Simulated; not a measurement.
Consider CdH2O2 (model structure).

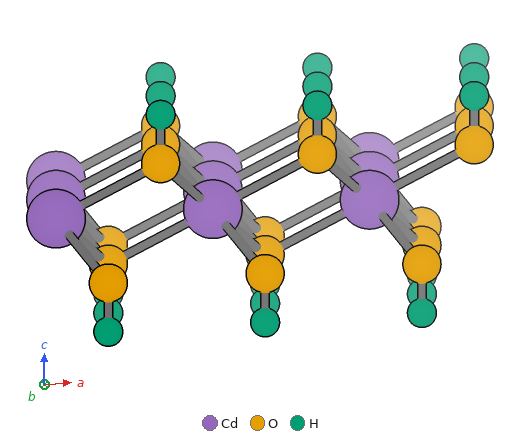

The structure (cadmium purple, oxygen orange, hydrogen teal). 3×3×1 cells are drawn.

The cell holds 5 atoms: 1 Cd, 2 O and 2 H. Cell: a = 3.575 Å, b = 3.575 Å, c = 19.120 Å, α = 90.0°, β = 90.0°, γ = 60.1°. All Zn replaced by Cd in a single layer of ZnH2O2. Vacuum lies along c.

```xyz
5
Lattice="3.5747 0.0619 0.0000 1.7295 3.1291 0.0000 0.0000 0.0000 19.1200" Properties=species:S:1:pos:R:3
Cd    0.1635   -0.2718    9.5600
O     1.9320    0.7922    8.4670
O     3.6992    1.8553   10.6530
H     1.9306    0.7913    7.4987
H     3.7006    1.8561   11.6213
```

Computed with an electronic-structure code: DFT, PBE, plane-wave PAW, default files, with spin-orbit coupling, independent-particle optical response without local fields. Settings: response mesh 12×12×1, line width 0.1 eV, cutoff 420 eV, fixed occupations, spin orbit on, geometry relaxed. Values taken over the cell's volume include its vacuum. Excitons and phonon-assisted transitions are missing, and so are local fields; PBE gaps are as a rule too small, which pulls the onset down and the polarisability up.

Q: What does the calculation give for the absorbance of the free sheet against photon energy?

Light drives vertical transitions, so the absorption sets in only above the least direct gap, 2.27 eV, apart from the broadening. Distinct peaks of the absorbance of the free sheet, E ∥ x or y stand at 3.65, 7.80, 10.45 and 11.70 eV; the one at 11.7 eV is strongest. It passes 3 % of its top at 2.75 eV.

The absorbance of the free sheet, E ∥ x or y has structure finer than the step of the table below, so its rows give means over 0.5 eV, whole bins alone (the curve runs from 0 to 12 eV). Peaks (eV: height): 3.65: 2.73, 7.80: 5.88, 10.45: 6.05, 11.70: 6.60.

Table of absorbance of the free sheet, E ∥ x or y by photon energy; means over each step:

```csv
photon energy (eV),"absorbance of the free sheet, E ∥ x or y (%)"
1.5,0
2.0,7.0e-4
2.5,0.104
3.0,0.564
3.5,2.44
4.0,2.34
4.5,1.89
5.0,1.65
5.5,2.32
6.0,2.66
6.5,2.67
7.0,3.31
7.5,4.23
8.0,4.71
8.5,4.24
9.0,3.98
9.5,3.60
10.0,3.77
10.5,5.11
11.0,3.46
11.5,5.65
```

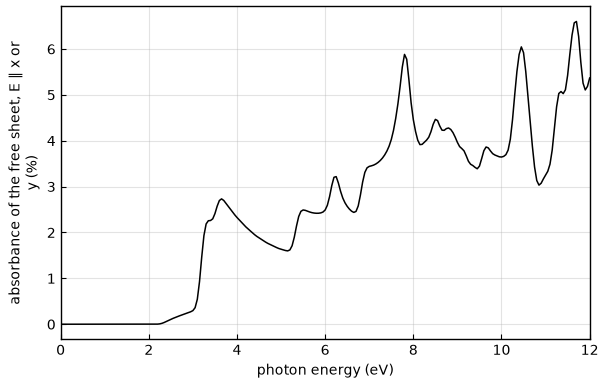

Absorbance of the free sheet, E ∥ x or y, plotted against photon energy.

The run (SCF and optical response, PBE, spin-orbit, CdH2O2, 5 atoms, k-mesh 9×9×1, cutoff 420 eV, dense mesh 12×12×1) took 1.9 min on 4 threads of Intel Xeon Platinum 8488C (Sapphire Rapids), shared host.

[Logs are printed without paths, hosts, clocks, repeated set-up lines and the standing remarks that a program may print on its own settings, such as how far it seeks lower states.]

[Hosts, paths, dates, database ids (printed as entryN), source tags and the programs' standing remarks are cut or masked in the printed files.]
